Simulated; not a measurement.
## Single-point calculation of NH3

NH3, computed with RKS PBE-QIDH (frozen core)/def2-TZVPP.

The geometry comes from this level: PBE0-D4/def2-TZVP.

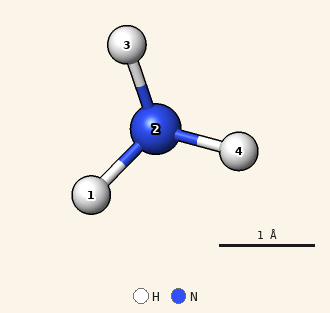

Figure 1. The input geometry (ball-and-stick view, seen on its broad side; atoms are numbered from 1 in the order of the input). Bond lengths as drawn: H–N 1.01 Å.

### Results in brief

```json
{"quantity": "outcome", "value": "converged"}
{"quantity": "total energy", "value": "−1537.7002 eV"}
{"quantity": "mean-field energy", "value": "−1535.3327 eV"}
{"quantity": "SCF solution under orbital rotations", "value": "stable"}
{"quantity": "hardware", "value": "4 CPU threads, shared host"}
{"quantity": "wall time", "value": "1.3 s (CPU time 0.8 s)"}
{"quantity": "peak memory", "value": "0.6 GiB"}
```

### Input
```yaml
crystal:
  periodic: [false, false, false]
  atoms:
    - {symbol: H, position_ang: [0.910025, 1.467450, -1.544078]}
    - {symbol: N, position_ang: [0.823758, 1.369066, -0.539996]}
    - {symbol: H, position_ang: [1.758758, 1.421644, -0.154881]}
    - {symbol: H, position_ang: [0.318167, 2.179646, -0.204375]}
basis:
  gaussian: {orbitals: def2-TZVPP}
hamiltonian: {xc: {name: PBE-QIDH}}
```

Launched with:
```bash
dft run in.yaml --threads 4 --pin off --events-out ev --progress --plain --max-ram 66560MiB --backend cpu
```

### The program's output
```
Functional definition: PBE-QIDH
  name "PBE-QIDH"
  cite "Brémond, Sancho-García, Pérez-Jiménez & Adamo, J. Chem. Phys. 141, 031101 (2014) doi:10.1063/1.4890314"
  cite "Perdew, Burke & Ernzerhof, Phys. Rev. Lett. 77, 3865 (1996) doi:10.1103/PhysRevLett.77.3865"
  parameter a = 3^(-1/3)
  parameter c = 1/3
  exchange = (1 - a)*pbe_x + a*exact_x
  correlation = (1 - c)*pbe_c + c*(mp2_os + mp2_ss)
416 factors; integrals over basis functions are off by at most 9.8e-4 eV
mean field evaluation 1: about -1532.6955 eV, gradient 3.8e1 eV
mean field evaluation 2: about -1532.6937 eV, gradient 3.8e1 eV
mean field evaluation 4: about -1535.3292 eV, gradient 1.0e0 eV
mean field evaluation 8: about -1535.3327 eV, gradient 7.8e-3 eV
mean field evaluation 16: about -1535.3327 eV, gradient 2.1e-6 eV
mean field -1535.33271317 eV, -56.4224365230 hartree, gradient 2.1e-6 eV, S^2 0.000000; 0 other end points of the search recorded, 0 dependent functions left out
1 core orbitals not correlated: weight in the atoms' cores, before any rotation towards them, 1.000 or more for the frozen orbitals, at most 0.000 for the correlated occupied ones
reference -1535.33271993 eV, -56.4224367716 hartree; 4, 4 occupied and 68, 68 virtual orbitals, 416 factors
second order -7.10230472 eV of doubles, -0.00000000 eV of singles
Total energy: -1537.70015484 eV, -56.5094383998 hartree
```

Hardware used: 4 threads of AMD EPYC 7R13. The machine was shared, and the program was a development build.
